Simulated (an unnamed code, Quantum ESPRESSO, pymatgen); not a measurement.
# How much do settings and programs move the PBEsol cell of Mo3Os?

A determination of Mo3Os (Journal of Low Temperature Physics 57 529 1984; from the Crystallography Open Database) has the symmetry Pm-3n by its coordinates and, in the standard setting, a = 4.9680 Å; the temperature isn't stated. Of 1 other database entry left by a screen for date, conditions and known doubts (one for each paper, copies merged, outliers from papers on other subjects dropped), 1 agrees within 0.3 % on the edges; its volume differs by +0.1 %. The calculations give a static lattice, without the thermal and zero-point expansion that the measured cell holds, so a cell somewhat smaller than measured can be the better one. Before PBEsol is judged against this, how far do numerical settings and the program move its result?

Program: the unnamed code. Level of theory: plane-wave DFT, scalar-relativistic, without spin-orbit coupling; levels PBEsol, program as each step says. Results are calculated unless marked as measured.

**1. The structure**

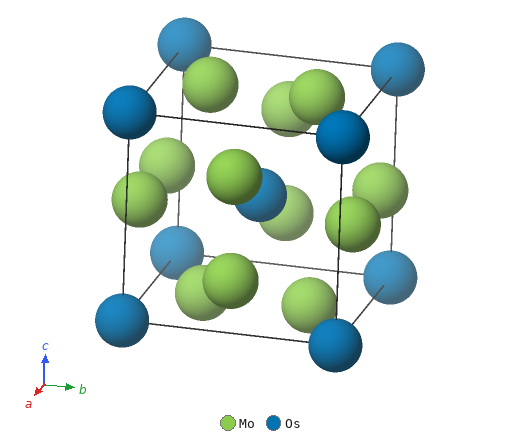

Start, viewed slightly off an axis; molybdenum green, osmium blue. Some periodic images of atoms are drawn too.

As a file:

```cif
data_structure
_symmetry_space_group_name_H-M 'P 1'
_symmetry_Int_Tables_number 1
_cell_length_a 4.9680
_cell_length_b 4.9680
_cell_length_c 4.9680
_cell_angle_alpha 90.000
_cell_angle_beta 90.000
_cell_angle_gamma 90.000
_cell_volume 122.62
loop_
_atom_site_label
_atom_site_type_symbol
_atom_site_fract_x
_atom_site_fract_y
_atom_site_fract_z
_atom_site_occupancy
Mo1 Mo 0.25000 0.00000 0.50000 1
Mo2 Mo 0.50000 0.75000 0.00000 1
Mo3 Mo 0.75000 0.00000 0.50000 1
Mo4 Mo 0.50000 0.25000 0.00000 1
Mo5 Mo 0.00000 0.50000 0.75000 1
Mo6 Mo 0.00000 0.50000 0.25000 1
Os7 Os 0.00000 0.00000 0.00000 1
Os8 Os 0.50000 0.50000 0.50000 1
```

**2. PBEsol, the base run**

The work starts with PBEsol at the base settings of this series. The cutoff is 420 eV.

The input, input.yaml:

```yaml
crystal:
  lattice:
    - [4.968, 0.0, 0.0]
    - [0.0, 4.968, 0.0]
    - [0.0, 0.0, 4.968]
  atoms:
    - { symbol: Mo, position: [0.25, 0.0, 0.5] }
    - { symbol: Mo, position: [0.5, 0.75, 0.0] }
    - { symbol: Mo, position: [0.75, 0.0, 0.5] }
    - { symbol: Mo, position: [0.5, 0.25, 0.0] }
    - { symbol: Mo, position: [0.0, 0.5, 0.75] }
    - { symbol: Mo, position: [0.0, 0.5, 0.25] }
    - { symbol: Os, position: [0.0, 0.0, 0.0] }
    - { symbol: Os, position: [0.5, 0.5, 0.5] }
kpoints:
  mp_grid: { grid: [7, 7, 7] }
scf:
  occupations: { method: fermi_dirac, width: 0.05 }
hamiltonian:
  xc: pbesol
  pseudopotentials: { kind: paw, paw: { folder: soft_1 }, xc_functional: pbe }
relax:
  f_tol: 0.01
  max_steps: 60
  cell: { stress_tol: 0.02 }
output:
  forces: true
  stress: true
  write_density: true
  write_potential: true
  elf: true
  volumetric_format: npy
```

Run with:

```bash
$ dft run input.yaml --threads 4 --pin off --max-ram 16384MiB --backend cpu --events-out ev --progress --plain --runs-dir out
```

Numbers of over 12 decimals in the logs are rounded to 6 here.

The program printed:

```text
Engine: dft, aarch64-unknown-linux-gnu
Pseudopotentials: kind: paw
Pseudopotential: Mo, paw, valence charge 14, recommended cutoff 420 eV (normal), soft_1/Mo.paw
Pseudopotential: Os, paw, valence charge 16, recommended cutoff 420 eV (normal), soft_1/Os.paw
Functional definition: PBEsol
  exchange = pbesol_x
  correlation = pbesol_c
Crystal: 8 atoms, lattice volume = 122.615 Å³
Basis set: ecut = 420 eV, 2373 PW (Γ), exchange–correlation on 72×72×72 points (8 copies of the dense FFT grid, shifted against one another)
Bands: 70, of which v1, the nominal top of the filled ones, is band 58 counted from 1 (57 counted from 0)
Symmetry: 48 space group operations
Space group: Pm-3n (ITA 223), of the structure as read, at distance tolerance 5.0e-5 Å
k-points: 20 of 343
Non-local potential: Mo, projectors of the file, l = 0: 3, l = 1: 2, l = 2: 2, l = 3: 1
Non-local potential: Os, projectors of the file, l = 0: 3, l = 1: 2, l = 2: 2, l = 3: 1
PAW form: soft (Blöchl's): semilocal exchange-correlation on the pseudo side does not see the compensation charge
PAW frozen core: Mo, regenerated for the run's functional, and the local potential with it (the file was generated under x = pbe(κ = 0.804, μ = 0.219515), c = pbe(β = 0.066725))
PAW frozen core: Os, regenerated for the run's functional, and the local potential with it (the file was generated under x = pbe(κ = 0.804, μ = 0.219515), c = pbe(β = 0.066725))
PAW one-centre angular grid: Mo, 590 points (default); XC on 64 Gauss nodes
PAW one-centre angular grid: Os, 590 points (default); XC on 64 Gauss nodes
Initial density: superposition of atomic densities (chi_scale 0.1, normalization cell, long waves kept (reshape's long-wave potential 0.00 eV rms))
Initial wavefunctions: pseudopotential atomic-orbital guess
Functional: x = pbesol(κ = 0.804, μ = 0.123457), c = pbesol(β = 0.046)
SCF iter   1: F=—  HF=-51895.867512 eV  |F-HF|=—  |Δ(HF+E_count)|=         —  Δρ=1.16e-1  dr2=2.32e1  ethr=3.10e-3  ⟨swp⟩=5.0  Hψ=4261  notcnv=0
preconditioner: auto → Kerker (q_TF=auto, 2.703 Å⁻¹)  [metal: Δε(μ)=0.029 eV  Ē_g=5.326 eV  σ=0.050 eV  W_gap=0.14  n_scr=32 (ndim 8)  ℏωp=24.2 eV  f_vac=0.000  D(μ)=7.96/eV (n_scr^D=80)]
SCF iter   2: F=—  HF=-51891.301168 eV  |F-HF|=—  |Δ(HF+E_count)|=    4.57e0  Δρ=6.32e-2  dr2=6.53e0  ethr=3.10e-3  ⟨swp⟩=2.0  Hψ=2560  notcnv=0  defer=50
SCF iter   3: F=—  HF=-51889.639949 eV  |F-HF|=—  |Δ(HF+E_count)|=    1.66e0  Δρ=9.37e-3  dr2=7.69e-2  ethr=3.10e-3  ⟨swp⟩=2.8  Hψ=2485  notcnv=0  defer=50
SCF iter   4: F=—  HF=-51889.638251 eV  |F-HF|=—  |Δ(HF+E_count)|=   1.70e-3  Δρ=2.92e-3  dr2=1.91e-2  ethr=6.63e-5  ⟨swp⟩=3.5  Hψ=2923  notcnv=0  defer=39
SCF iter   5: F=—  HF=-51889.635769 eV  |F-HF|=—  |Δ(HF+E_count)|=   2.48e-3  Δρ=7.40e-4  dr2=1.21e-3  ethr=1.64e-5  ⟨swp⟩=1.9  Hψ=1561  notcnv=0  defer=39
SCF iter   6: F=—  HF=-51889.635582 eV  |F-HF|=—  |Δ(HF+E_count)|=   1.87e-4  Δρ=7.20e-5  dr2=8.28e-6  ethr=1.04e-6  ⟨swp⟩=2.0  Hψ=1852  notcnv=0  defer=39
SCF iter   7: F=—  HF=-51889.635567 eV  |F-HF|=—  |Δ(HF+E_count)|=   1.49e-5  Δρ=5.68e-6  dr2=3.03e-8  ethr=8.62e-11  ⟨swp⟩=6.0  Hψ=8647  notcnv=0
SCF iter   8: F=-51889.635567 eV  HF=-51889.635567 eV  |F-HF|=3.58e-9  |Δ(HF+E_count)|=   4.92e-9  Δρ=1.37e-6  dr2=4.46e-9  ethr=2.61e-11  ⟨swp⟩=4.9  Hψ=7168  notcnv=0
SCF 1 converged in 8 iterations: F = -51889.635567 eV  dr2 = 4.46e-9
  greatest PAW one-centre occupation: 1.000 electrons in one spin orbital (limit 2), on the Os atom at site 7 (counted from 0), in its partial waves of l = 0
relax step   1: F+E_penalty+E_count = -51889.63556688 eV  Δ(F+E_penalty+E_count) = +0.000e0 eV  max|allowed force component| = 2.186e-18 eV/Å  Δτ_max = 0.0000 Å  P = -4.654 GPa  Ω = 122.615 Å³  (8 SCF iters, dr2 threshold 1.00e-7 eV, accepted)
[...]
relax step   2: F+E_penalty+E_count = -51889.51719120 eV  Δ(F+E_penalty+E_count) = +1.184e-1 eV  max|allowed force component| = 3.551e-17 eV/Å  Δτ_max = 0.0000 Å  P = +11.759 GPa  Ω = 116.579 Å³  energy of the carried Pulay correction = +1.541e-3 eV  (6 SCF iters, dr2 threshold 8.00e-7 eV, rejected (line search))
[...]
relax step   3: F+E_penalty+E_count = -51889.66366320 eV  Δ(F+E_penalty+E_count) = -2.810e-2 eV  max|allowed force component| = 1.753e-17 eV/Å  Δτ_max = 0.0000 Å  P = -0.282 GPa  Ω = 120.841 Å³  energy of the carried Pulay correction = +4.450e-4 eV  (8 SCF iters, accepted)
[...]
relax step   4: F+E_penalty+E_count = -51889.66378817 eV  Δ(F+E_penalty+E_count) = -1.250e-4 eV  max|allowed force component| = 2.718e-17 eV/Å  Δτ_max = 0.0000 Å  P = +0.008 GPa  Ω = 120.729 Å³  energy of the carried Pulay correction = +4.735e-4 eV  (6 SCF iters, dr2 threshold 1.99e-7 eV, accepted)
[...]
relax step   5: F+E_penalty+E_count = -51889.66334436 eV  Δ(F+E_penalty+E_count) = +4.438e-4 eV  max|allowed force component| = 2.725e-17 eV/Å  Δτ_max = 0.0000 Å  P = +0.009 GPa  Ω = 120.729 Å³  stress off target by 9.12e-3 GPa  SCF on the basis re-selected at this cell (its energy is not comparable with the rows above)  (8 SCF iters)
basis re-selected at this cell: Δ(F+E_penalty+E_count) = +4.438e-4 eV, ΔP = +0.002 GPa vs the last step (what re-selecting the basis moved, of the pressure what is left beyond the Pulay correction that the steps carried, after the strain that the cell walked since its last selection, with what the two solves' SCF thresholds leave and, on support functions, any second-order correction that the steps lacked; it is no m [...]
SCF converged after 8 iterations
Free energy (F): -51889.663344 eV
Harris-Foulkes:  -51889.663344 eV  (|F-HF|=2.18e-11)
Internal energy: -51889.604584 eV  (E = F + TS)
E sigma→0 (E₀):  -51889.633964 eV
Entropy (-TS):   -0.058761 eV (-7.345 meV/atom)
Fermi energy:    22.203215 eV
--- Per-component energies (eV) ---
  E_band       = -479.114653
  E_kinetic    = 3520.863696
  E_local      = -6559.917719  (includes V_loc(G=0)·N_el)
  E_nonlocal   = 1298.807632
  E_hartree    = 2270.382006
  E_xc         = -1518.620935
  E_vxc        = -1810.146724  (∫ρ·V_xc dr)
  E_paw        = -36755.464093  (= ΣΔE_a)
  E_vpaw       = -1469.486693  (= ΣTr[D̂ρ^β])
  E_aug_tail   = 0.001143  (compensation charges beyond the density's cutoff)
  E_ewald      = -14147.408108
  E_core_change = 1.751795  (= ΣΔE_core)
  E_smearing   = -0.058761  (= −TS)
  E_closure    = -0.000000  (closes the sum)
  Σ components = -51889.663344   (vs F -51889.663344, Δ=0.00e0)
--- Forces (eV/Å), atoms counted from 1 ---
  atom   1  Mo    -0.00000000    -0.00000000    -0.00000000
  atom   2  Mo    -0.00000000    -0.00000000     0.00000000
  atom   3  Mo     0.00000000     0.00000000     0.00000000
  atom   4  Mo     0.00000000     0.00000000    -0.00000000
  atom   5  Mo    -0.00000000    -0.00000000    -0.00000000
  atom   6  Mo     0.00000000     0.00000000     0.00000000
  atom   7  Os    -0.00000000     0.00000000     0.00000000
  atom   8  Os     0.00000000     0.00000000     0.00000000
  max |Σ_I F_I| component: 2.31e-18 eV/Å
--- Stress (GPa, compression-positive) ---
        0.009125      -0.000000       0.000000
       -0.000000       0.009125      -0.000000
        0.000000      -0.000000       0.009125
  P = ⅓ Tr σ = 0.0091 GPa (0.091 kbar)
--- Band table (eV; the first three rows and the last of 20) ---
  k-point 0: bands = [... 54 lower, 20.7616, 20.7616, 20.7616, 22.7154, 22.7154, 22.7154, 22.7524, 22.7524, ... 8 higher]
  k-point 1: bands = [... 54 lower, 20.6164, 21.0612, 21.0612, 22.1431, 22.6463, 22.6463, 22.6956, 22.7847, ... 8 higher]
  k-point 2: bands = [... 54 lower, 21.0387, 21.2506, 21.2506, 21.5248, 22.3720, 22.3720, 22.6082, 22.9191, ... 8 higher]
  k-point 19: bands = [... 54 lower, 21.4598, 21.4598, 22.2257, 22.2257, 22.7048, 23.2383, 23.5225, 23.5225, ... 8 higher]
--- Relaxed structure (4 steps of the walk, 3 accepted, 1 SCFs on fresh bases) ---
  F+E_penalty+E_count = -51889.66334436 eV   max|allowed force component| = 2.725e-17 eV/Å   (the final SCF, on the basis selected at the relaxed cell)
  cell:  # Å, volume = 120.7286 Å³
    - [4.942387, 0, 0]
    - [0, 4.942387, 0.0]
    - [0, 0.0, 4.942387]
  atoms:
    - { symbol: Mo, position: [0.25, 0, 0.5] }
    - { symbol: Mo, position: [0.5, 0.75, 0] }
    - { symbol: Mo, position: [0.75, 0, 0.5] }
    - { symbol: Mo, position: [0.5, 0.25, 0] }
    - { symbol: Mo, position: [0, 0.5, 0.75] }
    - { symbol: Mo, position: [0, 0.5, 0.25] }
    - { symbol: Os, position: [0, 0, 0] }
    - { symbol: Os, position: [0.5, 0.5, 0.5] }
```

Run time: 18 s. Hardware: 4 threads of Arm Neoverse V1, shared host; peak memory 0.61 GiB.

The PAW files were generated with PBE; the program regenerates their frozen core and local potential for this functional.

The steps of the relaxation:

```
step  energy less that of the first step (eV)  largest force component (eV/Å)  pressure (GPa)  volume (Å³)
   1                                   0.0000                          0.0000           -4.65       122.62
   2                                   0.1184                          0.0000           11.76       116.58
   3                                  -0.0281                          0.0000           -0.28       120.84
   4                                  -0.0282                          0.0000            0.01       120.73
  5*                                  -0.0278                          0.0000            0.01       120.73
```

Relaxation steps marked * repeat the geometry before them on a plane-wave basis chosen anew for their cell, so energy and pressure can jump there. Relaxation step 2 was tried and not accepted.

Forces are held to the 48 operations that the run works with; a distortion that breaks them can't arise in this run.

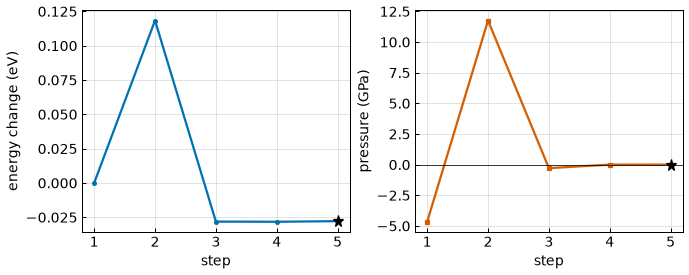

Energy and pressure along the relaxation. Stars mark steps on a basis chosen anew.

```
conventional cell, symmetrised  before  after  change
                         a (Å)   4.968  4.942  -0.5 %
                         b (Å)   4.968  4.942  -0.5 %
                         c (Å)   4.968  4.942  -0.5 %
              volume (Å³/atom)   15.33  15.09  -1.5 %
```

Final coordinates:

```xyz
8
Lattice="4.9424 0.0000 0.0000 0.0000 4.9424 0.0000 0.0000 0.0000 4.9424" Properties=species:S:1:pos:R:3 pbc="T T T"
Mo    1.2356    0.0000    2.4712
Mo    2.4712    3.7068    0.0000
Mo    3.7068    0.0000    2.4712
Mo    2.4712    1.2356    0.0000
Mo    0.0000    2.4712    3.7068
Mo    0.0000    2.4712    1.2356
Os    0.0000    0.0000    0.0000
Os    2.4712    2.4712    2.4712
```

Conventional cell: a = 4.9424 Å (-0.52 %); volume 15.091 Å³ an atom.

PBEsol: volume error -1.5 %.

**3. PBEsol, k-mesh 4×4×4**

This run takes the base input with another k-mesh, to see whether the cell has converged in Brillouin-zone sampling.

input.yaml: that of step 2 with these lines changed.

```diff
@@ -15,3 +15,3 @@
 kpoints:
-  mp_grid: { grid: [7, 7, 7] }
+  mp_grid: { grid: [4, 4, 4] }
 scf:
@@ -28,5 +28 @@
   stress: true
-  write_density: true
-  write_potential: true
-  elf: true
-  volumetric_format: npy
```

The program printed:

```text
[...]
Crystal: 8 atoms, lattice volume = 122.615 Å³
Basis set: ecut = 420 eV, 2373 PW (Γ), exchange–correlation on 72×72×72 points (8 copies of the dense FFT grid, shifted against one another)
Bands: 70, of which v1, the nominal top of the filled ones, is band 58 counted from 1 (57 counted from 0)
Symmetry: 48 space group operations
[...]
k-points: 10 of 64
[...]
cell:  # Å, volume = 121.0620 Å³
    - [4.946932, 0, 0]
    - [0, 4.946932, 0.0]
    - [0, 0.0, 4.946932]
  atoms:
    - { symbol: Mo, position: [0.25, 0, 0.5] }
    - { symbol: Mo, position: [0.5, 0.75, 0] }
    - { symbol: Mo, position: [0.75, 0, 0.5] }
    - { symbol: Mo, position: [0.5, 0.25, 0] }
    - { symbol: Mo, position: [0, 0.5, 0.75] }
    - { symbol: Mo, position: [0, 0.5, 0.25] }
    - { symbol: Os, position: [0, 0, 0] }
    - { symbol: Os, position: [0.5, 0.5, 0.5] }
[key lines of the parts left out:]
SCF converged after 8 iterations
Free energy (F): -51889.331574 eV
Fermi energy:    22.184494 eV
P = ⅓ Tr σ = 0.0063 GPa (0.063 kbar)
```

Wall time 7.7 s (4 threads); peak memory 0.56 GiB.

Conventional cell: a = 4.9469 Å (-0.42 %); volume 15.133 Å³ an atom.

PBEsol, k-mesh 4×4×4: volume error -1.3 %, against -1.5 % for PBEsol; the edges move by 0.09 % at most.

**4. PBEsol, cutoff 300 eV**

This run takes the base input with another plane-wave cutoff. Stress converges more slowly with the basis than energy does, so cells feel a low cutoff first.

input.yaml: that of step 3 with these lines changed.

```diff
@@ -15,3 +15,3 @@
 kpoints:
-  mp_grid: { grid: [4, 4, 4] }
+  mp_grid: { grid: [7, 7, 7] }
 scf:
@@ -28 +28,3 @@
   stress: true
+basis:
+  ecutwfc: 300
```

The program printed:

```text
Warning: basis.ecutwfc = 300 eV is below the records' recommended 420 eV, and the density's cutoff is lower with it unless basis.ecutrho_ratio is high enough to keep the records' density cutoff: compare with a run at a higher cutoff
[...]
Crystal: 8 atoms, lattice volume = 122.615 Å³
[...]
cell:  # Å, volume = 120.7419 Å³
    - [4.942568, 0, 0]
    - [0, 4.942568, 0]
    - [0, 0, 4.942568]
  atoms:
    - { symbol: Mo, position: [0.25, 0, 0.5] }
    - { symbol: Mo, position: [0.5, 0.750000, 0] }
    - { symbol: Mo, position: [0.750000, 0, 0.5] }
    - { symbol: Mo, position: [0.5, 0.25, 0] }
    - { symbol: Mo, position: [0, 0.5, 0.750000] }
    - { symbol: Mo, position: [0, 0.5, 0.25] }
    - { symbol: Os, position: [0, 0, 0] }
    - { symbol: Os, position: [0.5, 0.5, 0.5] }
[key lines of the parts left out:]
SCF converged after 11 iterations
Free energy (F): -51889.330154 eV
Fermi energy:    22.200907 eV
P = ⅓ Tr σ = -0.0021 GPa (-0.021 kbar)
```

It took 17 s on 4 threads; peak memory 0.51 GiB; 64 s of CPU time.

Conventional cell: a = 4.9426 Å (-0.51 %); volume 15.093 Å³ an atom.

PBEsol, cutoff 300 eV: volume error -1.5 %, against -1.5 % for PBEsol; the edges move by 0.00 % at most.

**5. PBEsol, cutoff 600 eV**

This run takes the base input with another plane-wave cutoff. Stress converges more slowly with the basis than energy does, so cells feel a low cutoff first.

input.yaml: that of step 4 with these lines changed.

```diff
@@ -29,2 +29,2 @@
 basis:
-  ecutwfc: 300
+  ecutwfc: 600
```

The program printed:

```text
[...]
Crystal: 8 atoms, lattice volume = 122.615 Å³
Basis set: ecut = 600 eV, 4067 PW (Γ), exchange–correlation on 80×80×80 points (8 copies of the dense FFT grid, shifted against one another)
Bands: 70, of which v1, the nominal top of the filled ones, is band 58 counted from 1 (57 counted from 0)
Symmetry: 48 space group operations
[...]
k-points: 20 of 343
[...]
cell:  # Å, volume = 120.7228 Å³
    - [4.942308, 0, 0.0]
    - [0, 4.942308, 0]
    - [0.0, 0, 4.942308]
  atoms:
    - { symbol: Mo, position: [0.25, 0, 0.5] }
    - { symbol: Mo, position: [0.5, 0.750000, 0] }
    - { symbol: Mo, position: [0.75, 0, 0.5] }
    - { symbol: Mo, position: [0.5, 0.25, 0] }
    - { symbol: Mo, position: [0, 0.5, 0.75] }
    - { symbol: Mo, position: [0, 0.5, 0.25] }
    - { symbol: Os, position: [0, 0, 0] }
    - { symbol: Os, position: [0.5, 0.5, 0.5] }
[key lines of the parts left out:]
SCF converged after 8 iterations
Free energy (F): -51889.671053 eV
Fermi energy:    22.204268 eV
P = ⅓ Tr σ = 0.0074 GPa (0.074 kbar)
```

Wall time 23 s (4 threads); peak memory 0.76 GiB; 87 s of CPU time.

Conventional cell: a = 4.9423 Å (-0.52 %); volume 15.090 Å³ an atom.

PBEsol, cutoff 600 eV: volume error -1.5 %, against -1.5 % for PBEsol; the edges move by 0.00 % at most.

**6. PBEsol, k-mesh 9×9×9**

This run takes the base input with another k-mesh, to see whether the cell has converged in Brillouin-zone sampling.

input.yaml: that of step 5 with these lines changed.

```diff
@@ -15,3 +15,3 @@
 kpoints:
-  mp_grid: { grid: [7, 7, 7] }
+  mp_grid: { grid: [9, 9, 9] }
 scf:
@@ -28,3 +28 @@
   stress: true
-basis:
-  ecutwfc: 600
```

The program printed:

```text
[...]
Crystal: 8 atoms, lattice volume = 122.615 Å³
Basis set: ecut = 420 eV, 2373 PW (Γ), exchange–correlation on 72×72×72 points (8 copies of the dense FFT grid, shifted against one another)
Bands: 70, of which v1, the nominal top of the filled ones, is band 58 counted from 1 (57 counted from 0)
Symmetry: 48 space group operations
[...]
k-points: 35 of 729
[...]
cell:  # Å, volume = 120.7714 Å³
    - [4.942971, 0, 0.0]
    - [0, 4.942971, 0]
    - [0, 0, 4.942971]
  atoms:
    - { symbol: Mo, position: [0.25, 0, 0.5] }
    - { symbol: Mo, position: [0.5, 0.75, 0] }
    - { symbol: Mo, position: [0.75, 0, 0.5] }
    - { symbol: Mo, position: [0.5, 0.25, 0] }
    - { symbol: Mo, position: [0, 0.5, 0.75] }
    - { symbol: Mo, position: [0, 0.5, 0.25] }
    - { symbol: Os, position: [0, 0, 0] }
    - { symbol: Os, position: [0.5, 0.5, 0.5] }
[key lines of the parts left out:]
SCF converged after 8 iterations
Free energy (F): -51889.640974 eV
Fermi energy:    22.198714 eV
P = ⅓ Tr σ = 0.0086 GPa (0.086 kbar)
```

Run time: 25 s. Hardware: 4 threads; peak memory 0.68 GiB; 98 s of CPU time.

Conventional cell: a = 4.9430 Å (-0.50 %); volume 15.096 Å³ an atom.

PBEsol, k-mesh 9×9×9: volume error -1.5 %, against -1.5 % for PBEsol; the edges move by 0.01 % at most.

(Continued in part 2 of 2.)

[Logs are printed without paths, hosts, clocks, repeated set-up lines and the standing remarks that a program may print on its own settings, such as how far it seeks lower states.]

[Hosts, paths, dates, database ids (printed as entryN), source tags and the programs' standing remarks are cut or masked in the printed files.]

[Quantum ESPRESSO's closing line is left out.]

[This study's Quantum ESPRESSO runs used version 7.5.]
